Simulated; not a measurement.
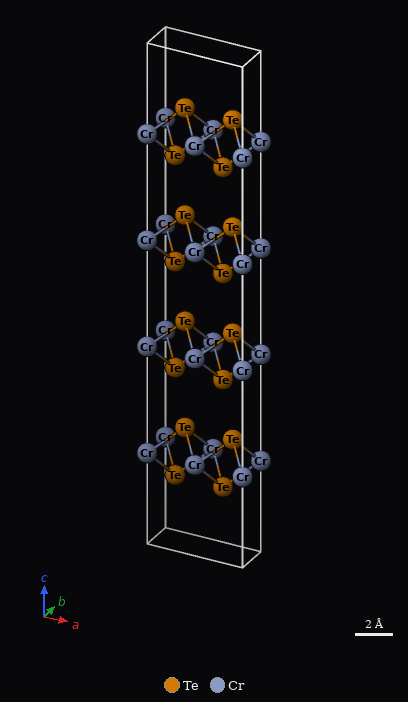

*The starting structure (ball-and-stick view of the 2 × 1 repeat of the cell, with the vacuum cut short, seen slightly off an axis).*

Near neighbours in the crystal (not all of them lie inside the picture): Te has 3 Cr at 2.66 to 2.69 Å; Cr has 6 Te at 2.66 to 2.69 Å.

# Geometry relaxation of CrTe2 (part 1 of 4)

System: CrTe2 (slab, 12 atoms in the cell).
Method: DFT r2SCAN, scalar-relativistic, plane waves, PAW, spin-polarised.

The structure derives from a Materials Project entry.

The input
```yaml
crystal:
  lattice:
    - [3.7214934807, 0.0, 0.0]
    - [-1.8607467403, 3.2229078943, 0.0]
    - [0.0, 0.0, 67.8249978445]
  atoms:
    - { symbol: Te, position: [0.3333333333, 0.6666666667, 0.3438718179], spin: -0.14 }
    - { symbol: Cr, position: [0.0, 0.0, 0.3676684967], spin: 2.9 }
    - { symbol: Te, position: [0.6666666667, 0.3333333333, 0.3910291875], spin: -0.15 }
    - { symbol: Te, position: [0.3333333333, 0.6666666667, 0.4328582219], spin: -0.14 }
    - { symbol: Cr, position: [0.0, 0.0, 0.4559665551], spin: 2.82 }
    - { symbol: Te, position: [0.6666666667, 0.3333333333, 0.4790935481], spin: -0.14 }
    - { symbol: Te, position: [0.3333333333, 0.6666666667, 0.5209064519], spin: -0.14 }
    - { symbol: Cr, position: [0.0, 0.0, 0.5440334449], spin: 2.82 }
    - { symbol: Te, position: [0.6666666667, 0.3333333333, 0.5671417781], spin: -0.14 }
    - { symbol: Te, position: [0.3333333333, 0.6666666667, 0.6089708125], spin: -0.15 }
    - { symbol: Cr, position: [0.0, 0.0, 0.6323315033], spin: 2.9 }
    - { symbol: Te, position: [0.6666666667, 0.3333333333, 0.6561281821], spin: -0.14 }
  periodic: [true, true, false]
basis:
  ecutwfc: 500
kpoints:
  mp_grid: { grid: [12, 12, 1] }
hamiltonian:
  xc: r2scan
scf:
  occupations: { method: gaussian, width: 0.1 }
output:
  forces: true
  stress: true
  eigenvalues: true
  populations: true
  write_density: true
  write_potential: true
  elf: true
  volumetric_format: npy
magnetization:
  spin_polarized: true
relax:
  adjacent_minimum: "off"
  f_tol: 0.005
  max_steps: 50
  cell: { stress_2d_tol: 0.02 }
```

Hardware: 8 threads of AMD EPYC (Zen 5), 32 GiB of memory available, shared host.

Run as:
```bash
dft run input.yaml --threads 8 --pin off --max-ram 22528MiB --backend cpu --events-out ev --progress --plain --runs-dir out
```

What the program printed
```
Engine: dft, x86_64-unknown-linux-gnu
Pseudopotentials: kind: paw
Pseudopotential: Te, paw, valence charge 16, recommended cutoff 500 eV (meta_gga), Te.paw
Pseudopotential: Cr, paw, valence charge 14, recommended cutoff 500 eV (meta_gga), Cr.paw
Functional definition: r2SCAN
  parameter k0 = 0.174
  parameter k1 = 0.065
  parameter a1 = 4.9479
  exchange = r2scan_x(k0 = k0, k1 = k1, a1 = a1)
  correlation = r2scan_c
Crystal: 12 atoms, lattice volume = 813.495 Å³
Basis set: ecut = 500 eV, 20611 PW (Γ), exchange–correlation on 120×120×2000 points (64 copies of the dense FFT grid, shifted against one another)
Bands: 118, of which v1, the nominal top of the filled ones, is band 92 counted from 1 (91 counted from 0)
Symmetry: 12 space group operations
Space group: P-3m1 (ITA 164), of the structure as read, at distance tolerance 9.3e-5 Å
Magnetic group: BNS 164.85 (UNI 1315), of the structure as read, at distance tolerance 9.3e-5 Å
k-points: 19 of 144
Non-local potential: Te, projectors of the file, l = 0: 2, l = 1: 2, l = 2: 2, l = 3: 2
Non-local potential: Cr, projectors of the file, l = 0: 3, l = 1: 2, l = 2: 3, l = 3: 1
PAW form: soft (Blöchl's): semilocal exchange-correlation on the pseudo side does not see the compensation charge
PAW frozen core: Te, regenerated for the run's functional (the file was generated under x = pbe(κ = 0.804, μ = 0.2195149727645171), c = pbe(β = 0.06672455060314922))
PAW frozen core: Cr, regenerated for the run's functional (the file was generated under x = pbe(κ = 0.804, μ = 0.2195149727645171), c = pbe(β = 0.06672455060314922))
PAW one-centre angular grid: Te, 590 points (default); XC on 160 Gauss nodes
PAW one-centre angular grid: Cr, 590 points (default); XC on 160 Gauss nodes
Initial density: superposition of atomic densities (neutral atoms: chi_scale 0, normalization atom)
Starting moments: Σ|m| = 12.58 μB on 12 of 12 sites
Initial wavefunctions: pseudopotential atomic-orbital guess
Functional: x = r2scan, c = r2scan; τ floored in thin density (d = 2e-4 eV/Å³)
SCF iter   1: F=—  HF=-69492.775524 eV  |F-HF|=—  |Δ(HF+E_count)|=         —  Δρ=2.11e-2 (↑1.95e-2 ↓2.11e-2)  dr2=1.29e1  dr2_τ=6.06e-2  dr2_m=2.88e-1  M=9.424 μB ∫|m|=12.376 μB  β_m=1.00  ethr=3.10e-3  ⟨swp⟩=15.1  Hψ=27845  notcnv=0  defer=58
Mixer restart at iter 1: flushing history
preconditioner: auto → LDOS  [metal: Δε(μ)=0.013 eV  Ē_g=8.431 eV  σ=0.100 eV  W_gap=0.08  n_scr=158 (ndim 8)  ℏωp=11.0 eV  f_vac=0.632  D(μ)=7.25/eV (n_scr^D=26)]
spin=Collinear: LDOS preconditioning applied to the charge; magnetization (m = ρ↑ − ρ↓) channel mixes plain (no charge-response kernel on spin).
SCF iter   2: F=—  HF=-69492.172752 eV  |F-HF|=—  |Δ(HF+E_count)|=   6.03e-1  Δρ=1.31e-2 (↑6.50e-3 ↓1.31e-2)  dr2=3.22e0  dr2_τ=1.90e-2  dr2_m=1.70e-1  M=9.718 μB ∫|m|=13.128 μB  β_m=1.00  ethr=3.10e-3  ⟨swp⟩=3.3  Hψ=9938  notcnv=0  defer=578  κ⁻¹=1.0e0(r=1)
SCF iter   3: F=—  HF=-69492.658742 eV  |F-HF|=—  |Δ(HF+E_count)|=   4.86e-1  Δρ=3.18e-3 (↑2.93e-3 ↓3.18e-3)  dr2=3.19e-1  dr2_τ=2.53e-3  dr2_m=6.12e-3  M=9.986 μB ∫|m|=13.612 μB  β_m=1.00  ethr=1.75e-3  ⟨swp⟩=3.6  Hψ=8312  notcnv=0  defer=579  κ⁻¹=6.3e-2(r=2)
SCF iter   4: F=—  HF=-69493.015397 eV  |F-HF|=—  |Δ(HF+E_count)|=   3.57e-1  Δρ=1.85e-3 (↑1.85e-3 ↓1.66e-3)  dr2=6.90e-2  dr2_τ=1.03e-3  dr2_m=2.14e-3  M=10.047 μB ∫|m|=13.824 μB  β_m=1.00  ethr=1.73e-4  ⟨swp⟩=3.2  Hψ=7612  notcnv=0  defer=574  κ⁻¹=7.6e-3(r=3)
SCF iter   5: F=—  HF=-69493.246998 eV  |F-HF|=—  |Δ(HF+E_count)|=         —  Δρ=2.31e-3 (↑2.31e-3 ↓1.40e-3)  dr2=1.15e-2  dr2_τ=8.96e-4  dr2_m=2.21e-2  M=10.133 μB ∫|m|=14.513 μB  β_m=1.00  ethr=3.75e-5  ⟨swp⟩=3.0  Hψ=9254  notcnv=0  defer=573  κ⁻¹=7.6e-3(r=3)
SCF iter   6: F=—  HF=-69493.245149 eV  |F-HF|=—  |Δ(HF+E_count)|=   1.85e-3  Δρ=8.92e-4 (↑8.92e-4 ↓6.13e-4)  dr2=4.02e-3  dr2_τ=1.79e-4  dr2_m=2.28e-3  M=10.109 μB ∫|m|=14.695 μB  β_m=1.00  ethr=6.26e-6  ⟨swp⟩=3.3  Hψ=9448  notcnv=0  defer=573  κ⁻¹=9.7e-4(r=4)
SCF iter   7: F=—  HF=-69493.254041 eV  |F-HF|=—  |Δ(HF+E_count)|=   8.89e-3  Δρ=2.51e-4 (↑2.51e-4 ↓2.33e-4)  dr2=5.72e-4  dr2_τ=3.20e-5  dr2_m=8.63e-5  M=10.093 μB ∫|m|=14.849 μB  β_m=1.00  ethr=2.19e-6  ⟨swp⟩=3.0  Hψ=9309  notcnv=0  defer=573  κ⁻¹=5.6e-5(r=5)
SCF iter   8: F=—  HF=-69493.258709 eV  |F-HF|=—  |Δ(HF+E_count)|=   4.67e-3  Δρ=1.37e-4 (↑1.37e-4 ↓1.20e-4)  dr2=1.43e-4  dr2_τ=8.49e-6  dr2_m=2.46e-5  M=10.100 μB ∫|m|=14.832 μB  β_m=1.00  ethr=3.11e-7  ⟨swp⟩=3.1  Hψ=9323  notcnv=0  defer=573  κ⁻¹=1.0e-5(r=6)
SCF iter   9: F=—  HF=-69493.260561 eV  |F-HF|=—  |Δ(HF+E_count)|=   1.85e-3  Δρ=4.43e-5 (↑4.43e-5 ↓3.61e-5)  dr2=1.19e-5  dr2_τ=7.90e-7  dr2_m=1.12e-6  M=10.112 μB ∫|m|=14.787 μB  β_m=1.00  ethr=7.76e-8  ⟨swp⟩=3.4  Hψ=9617  notcnv=0  defer=573  κ⁻¹=6.6e-7(r=7)
SCF iter  10: F=—  HF=-69493.260620 eV  |F-HF|=—  |Δ(HF+E_count)|=   5.93e-5  Δρ=2.00e-5 (↑1.78e-5 ↓2.00e-5)  dr2=3.58e-6  dr2_τ=1.62e-7  dr2_m=6.48e-8  M=10.114 μB ∫|m|=14.781 μB  β_m=1.00  ethr=6.46e-9  ⟨swp⟩=3.9  Hψ=9998  notcnv=0  defer=570  κ⁻¹=1.8e-7(r=8)
SCF iter  11: F=—  HF=-69493.260604 eV  |F-HF|=—  |Δ(HF+E_count)|=   1.63e-5  Δρ=1.05e-5 (↑7.27e-6 ↓1.05e-5)  dr2=5.83e-7  dr2_τ=3.68e-8  dr2_m=6.25e-8  M=10.113 μB ∫|m|=14.785 μB  β_m=1.00  ethr=1.95e-9  ⟨swp⟩=3.0  Hψ=8969  notcnv=0  defer=570  κ⁻¹=1.6e-7(r=8)
SCF iter  12: F=—  HF=-69493.260605 eV  |F-HF|=—  |Δ(HF+E_count)|=   1.41e-6  Δρ=5.15e-6 (↑3.37e-6 ↓5.15e-6)  dr2=1.11e-7  dr2_τ=6.10e-9  dr2_m=8.42e-8  M=10.113 μB ∫|m|=14.787 μB  β_m=1.00  ethr=3.17e-10  ⟨swp⟩=3.0  Hψ=9316  notcnv=0  defer=570  κ⁻¹=6.8e-7(r=8)
SCF iter  13: F=—  HF=-69493.260606 eV  |F-HF|=—  |Δ(HF+E_count)|=   4.01e-7  Δρ=1.18e-6 (↑1.18e-6 ↓7.33e-7)  dr2=2.14e-8  dr2_τ=2.00e-10  dr2_m=1.85e-9  M=10.113 μB ∫|m|=14.788 μB  β_m=1.00  ethr=6.02e-11  ⟨swp⟩=3.2  Hψ=9657  notcnv=0  defer=570  κ⁻¹=9.0e-7(r=8)
SCF iter  14: F=-69493.260606 eV  HF=-69493.260606 eV  |F-HF|=8.67e-9  |Δ(HF+E_count)|=   1.87e-8  Δρ=1.60e-6 (↑1.60e-6 ↓3.85e-7)  dr2=3.65e-8  dr2_τ=2.96e-10  dr2_m=5.34e-9  M=10.113 μB ∫|m|=14.788 μB  ethr=1.16e-11  ⟨swp⟩=26.3  Hψ=46185  notcnv=0
SCF 1 converged in 14 iterations: F = -69493.260606 eV  dr2 = 3.65e-8
  greatest PAW one-centre occupation: 1.000 electrons in one spin orbital (limit 2), on the Cr atom at site 10 (counted from 0), in its partial waves of l = 0
relax step   1: F+E_penalty+E_count = -69493.26060585 eV  Δ(F+E_penalty+E_count) = +0.000e0 eV  max|allowed force component| = 1.911e-1 eV/Å  Δτ_max = 0.0000 Å  P = +10.919 N/m  Ω = 813.495 Å³  fix = [c, alpha, beta]  reactions: c +0.000 N/m  (14 SCF iters, dr2 threshold 1.00e-7 eV, accepted)
Crystal: 12 atoms, lattice volume = 881.540 Å³
Basis set: ecut = 500 eV, 22249 PW (Γ), exchange–correlation on 120×120×2000 points (64 copies of the dense FFT grid, shifted against one another)
Initial density: handed on by an earlier stage of this run
Starting moments: Σ|m| = 12.58 μB on 12 of 12 sites; this step starts from the density that it was given
Initial wavefunctions: those handed on with the density
iter 1 solved again at ethr=1.40e-4 eV; its pass at ethr=3.10e-3 eV (dr2=2.57e-1 eV) is discarded
SCF iter   1: F=—  HF=-69490.784190 eV  |F-HF|=—  |Δ(HF+E_count)|=         —  Δρ=6.98e-3 (↑6.98e-3 ↓3.45e-3)  dr2=3.33e-1  dr2_τ=9.80e-1  dr2_m=1.81e-1  M=10.383 μB ∫|m|=15.559 μB  β_m=1.00  ethr=1.40e-4  ⟨swp⟩=4.8  Hψ=28608  notcnv=0  defer=5
eigensolver tolerance schedule calibrated: the retry pair's looser diagonalisation under-reported the residual by θ = 0.23 (0.17/decade); ethr = c·dr2/N_el runs at the constant in force after the calibration composes with the one it found (an armed cap, an earlier calibration), c = 3.5e-2
preconditioner: auto → LDOS  [metal: Δε(μ)=0.048 eV  Ē_g=8.152 eV  σ=0.100 eV  W_gap=0.26  n_scr=170 (ndim 8)  ℏωp=10.6 eV  f_vac=0.632  D(μ)=6.23/eV (n_scr^D=24)]
spin=Collinear: LDOS preconditioning applied to the charge; magnetization (m = ρ↑ − ρ↓) channel mixes plain (no charge-response kernel on spin).
SCF iter   2: F=—  HF=-69493.514971 eV  |F-HF|=—  |Δ(HF+E_count)|=    2.73e0  Δρ=1.98e-3 (↑1.98e-3 ↓1.78e-3)  dr2=8.07e-2  dr2_τ=1.19e-3  dr2_m=3.84e-3  M=10.445 μB ∫|m|=15.549 μB  β_m=1.00  ethr=6.30e-5  ⟨swp⟩=4.2  Hψ=11393  notcnv=0  defer=12  κ⁻¹=1.0e0(r=1)
SCF iter   3: F=—  HF=-69493.536109 eV  |F-HF|=—  |Δ(HF+E_count)|=   2.11e-2  Δρ=1.23e-3 (↑1.23e-3 ↓1.21e-3)  dr2=3.36e-2  dr2_τ=6.97e-4  dr2_m=1.84e-4  M=10.456 μB ∫|m|=15.539 μB  β_m=1.00  ethr=1.53e-5  ⟨swp⟩=3.0  Hψ=9200  notcnv=0  defer=24  κ⁻¹=1.4e-2(r=2)
SCF iter   4: F=—  HF=-69493.553917 eV  |F-HF|=—  |Δ(HF+E_count)|=   1.78e-2  Δρ=6.06e-4 (↑5.52e-4 ↓6.06e-4)  dr2=9.55e-3  dr2_τ=1.82e-4  dr2_m=3.39e-5  M=10.454 μB ∫|m|=15.508 μB  β_m=1.00  ethr=6.36e-6  ⟨swp⟩=3.0  Hψ=9304  notcnv=0  defer=53  κ⁻¹=1.2e-3(r=3)
SCF iter   5: F=—  HF=-69493.560648 eV  |F-HF|=—  |Δ(HF+E_count)|=   6.73e-3  Δρ=1.52e-4 (↑1.52e-4 ↓1.30e-4)  dr2=1.02e-3  dr2_τ=6.57e-6  dr2_m=3.96e-5  M=10.443 μB ∫|m|=15.459 μB  β_m=1.00  ethr=1.81e-6  ⟨swp⟩=3.0  Hψ=9817  notcnv=0  defer=82  κ⁻¹=1.8e-4(r=4)
SCF iter   6: F=—  HF=-69493.561117 eV  |F-HF|=—  |Δ(HF+E_count)|=   4.69e-4  Δρ=5.37e-5 (↑5.37e-5 ↓5.20e-5)  dr2=1.27e-4  dr2_τ=9.67e-7  dr2_m=1.74e-6  M=10.442 μB ∫|m|=15.447 μB  β_m=1.00  ethr=1.93e-7  ⟨swp⟩=3.0  Hψ=9349  notcnv=0  defer=82  κ⁻¹=3.8e-5(r=5)
SCF iter   7: F=—  HF=-69493.561217 eV  |F-HF|=—  |Δ(HF+E_count)|=   1.00e-4  Δρ=2.67e-5 (↑2.45e-5 ↓2.67e-5)  dr2=1.96e-5  dr2_τ=2.96e-7  dr2_m=2.51e-7  M=10.442 μB ∫|m|=15.448 μB  β_m=1.00  ethr=2.41e-8  ⟨swp⟩=3.0  Hψ=9464  notcnv=0  defer=83  κ⁻¹=1.1e-5(r=6)
SCF iter   8: F=—  HF=-69493.561245 eV  |F-HF|=—  |Δ(HF+E_count)|=   2.80e-5  Δρ=1.05e-5 (↑1.05e-5 ↓1.01e-5)  dr2=1.59e-6  dr2_τ=5.43e-8  dr2_m=9.11e-8  M=10.441 μB ∫|m|=15.451 μB  β_m=1.00  ethr=3.71e-9  ⟨swp⟩=3.2  Hψ=9603  notcnv=0  defer=83  κ⁻¹=9.2e-7(r=7)
SCF iter   9: F=—  HF=-69493.561250 eV  |F-HF|=—  |Δ(HF+E_count)|=   5.09e-6  Δρ=4.49e-6 (↑4.49e-6 ↓4.35e-6)  dr2=2.24e-7  dr2_τ=1.03e-8  dr2_m=7.70e-9  M=10.441 μB ∫|m|=15.452 μB  β_m=1.00  ethr=3.02e-10  ⟨swp⟩=4.0  Hψ=10282  notcnv=0  defer=89  κ⁻¹=7.7e-8(r=8)
SCF iter  10: F=—  HF=-69493.561251 eV  |F-HF|=—  |Δ(HF+E_count)|=   1.02e-6  Δρ=2.39e-6 (↑2.38e-6 ↓2.39e-6)  dr2=6.37e-8  dr2_τ=2.77e-9  dr2_m=6.00e-9  M=10.441 μB ∫|m|=15.451 μB  β_m=1.00  ethr=4.24e-11  ⟨swp⟩=3.5  Hψ=9831  notcnv=0  defer=90  κ⁻¹=7.1e-7(r=8)
SCF iter  11: F=-69493.561252 eV  HF=-69493.561252 eV  |F-HF|=7.40e-8  |Δ(HF+E_count)|=   4.41e-7  Δρ=2.81e-6 (↑2.81e-6 ↓1.05e-6)  dr2=1.48e-7  dr2_τ=1.15e-9  dr2_m=1.03e-8  M=10.441 μB ∫|m|=15.451 μB  ethr=1.20e-11  ⟨swp⟩=20.7  Hψ=44447  notcnv=0
SCF 2 converged in 11 iterations: F = -69493.561252 eV  dr2 = 1.48e-7
[... from here on the iterations of each SCF are left out, up to the last one ...]
relax step   2: F+E_penalty+E_count = -69493.56125184 eV  Δ(F+E_penalty+E_count) = -3.006e-1 eV  max|allowed force component| = 2.841e-1 eV/Å  Δτ_max = 0.1966 Å  P = +0.351 N/m  Ω = 881.540 Å³  energy of the carried Pulay correction = -5.950e-3 eV  fix = [c, alpha, beta]  reactions: c +0.000 N/m  (11 SCF iters, dr2 threshold 1.20e-6 eV, accepted)
[... from here on the SCF iterations and repeated set-up lines of each step are left out, up to the last step ...]
SCF 3 converged in 10 iterations: F = -69493.587482 eV  dr2 = 1.54e-7
relax step   3: F+E_penalty+E_count = -69493.58748247 eV  Δ(F+E_penalty+E_count) = -2.623e-2 eV  max|allowed force component| = 1.791e-1 eV/Å  Δτ_max = 0.1910 Å  P = -1.767 N/m  Ω = 878.072 Å³  energy of the carried Pulay correction = -5.658e-3 eV  fix = [c, alpha, beta]  reactions: c -0.000 N/m  (10 SCF iters, dr2 threshold 1.20e-6 eV, accepted)
SCF 4 converged in 9 iterations: F = -69493.608997 eV  dr2 = 7.56e-7
relax step   4: F+E_penalty+E_count = -69493.60899670 eV  Δ(F+E_penalty+E_count) = -2.151e-2 eV  max|allowed force component| = 8.219e-2 eV/Å  Δτ_max = 0.0849 Å  P = -0.154 N/m  Ω = 866.068 Å³  energy of the carried Pulay correction = -4.639e-3 eV  fix = [c, alpha, beta]  reactions: c -0.000 N/m  (9 SCF iters, dr2 threshold 1.20e-6 eV, accepted)
SCF 5 converged in 9 iterations: F = -69493.617236 eV  dr2 = 2.33e-7
relax step   5: F+E_penalty+E_count = -69493.61723636 eV  Δ(F+E_penalty+E_count) = -8.240e-3 eV  max|allowed force component| = 3.518e-2 eV/Å  Δτ_max = 0.1064 Å  P = +0.039 N/m  Ω = 864.733 Å³  energy of the carried Pulay correction = -4.525e-3 eV  fix = [c, alpha, beta]  reactions: c +0.000 N/m  (9 SCF iters, dr2 threshold 4.22e-7 eV, accepted)
SCF 6 converged in 10 iterations: F = -69493.617554 eV  dr2 = 5.65e-8
relax step   6: F+E_penalty+E_count = -69493.61755394 eV  Δ(F+E_penalty+E_count) = -3.176e-4 eV  max|allowed force component| = 6.045e-2 eV/Å  Δτ_max = 0.0393 Å  P = -0.073 N/m  Ω = 864.154 Å³  energy of the carried Pulay correction = -4.475e-3 eV  fix = [c, alpha, beta]  reactions: c -0.000 N/m  (10 SCF iters, dr2 threshold 7.73e-8 eV, accepted)
SCF 7 converged in 8 iterations: F = -69493.618827 eV  dr2 = 1.15e-7
relax step   7: F+E_penalty+E_count = -69493.61882696 eV  Δ(F+E_penalty+E_count) = -1.273e-3 eV  max|allowed force component| = 2.167e-2 eV/Å  Δτ_max = 0.0233 Å  P = +0.087 N/m  Ω = 862.270 Å³  energy of the carried Pulay correction = -4.314e-3 eV  fix = [c, alpha, beta]  reactions: c +0.000 N/m  (8 SCF iters, dr2 threshold 2.28e-7 eV, accepted)
SCF 8 converged in 9 iterations: F = -69493.619038 eV  dr2 = 8.89e-9
relax step   8: F+E_penalty+E_count = -69493.61903805 eV  Δ(F+E_penalty+E_count) = -2.111e-4 eV  max|allowed force component| = 9.429e-3 eV/Å  Δτ_max = 0.0121 Å  P = +0.098 N/m  Ω = 861.912 Å³  energy of the carried Pulay correction = -4.283e-3 eV  fix = [c, alpha, beta]  reactions: c +0.000 N/m  (9 SCF iters, dr2 threshold 2.93e-8 eV, accepted)
SCF 9 converged in 11 iterations: F = -69493.619094 eV  dr2 = 1.37e-9
relax step   9: F+E_penalty+E_count = -69493.61909429 eV  Δ(F+E_penalty+E_count) = -5.625e-5 eV  max|allowed force component| = 4.652e-3 eV/Å  Δτ_max = 0.0088 Å  P = -0.010 N/m  Ω = 861.963 Å³  energy of the carried Pulay correction = -4.287e-3 eV  fix = [c, alpha, beta]  reactions: c -0.000 N/m  (11 SCF iters, dr2 threshold 5.56e-9 eV, accepted)
Initial wavefunctions: pseudopotential atomic-orbital guess (no wavefunctions were taken with the density)
iter 1 solved again at ethr=5.27e-7 eV; its pass at ethr=3.10e-3 eV (dr2=9.70e-4 eV) is discarded
```

Cost: the r2SCAN cell relaxation behind this (12 atoms in its input) needed 6.1 min of wall time on 8 threads of AMD EPYC 9R45 (Zen 5). The machine was shared with other jobs. The program was a development build.
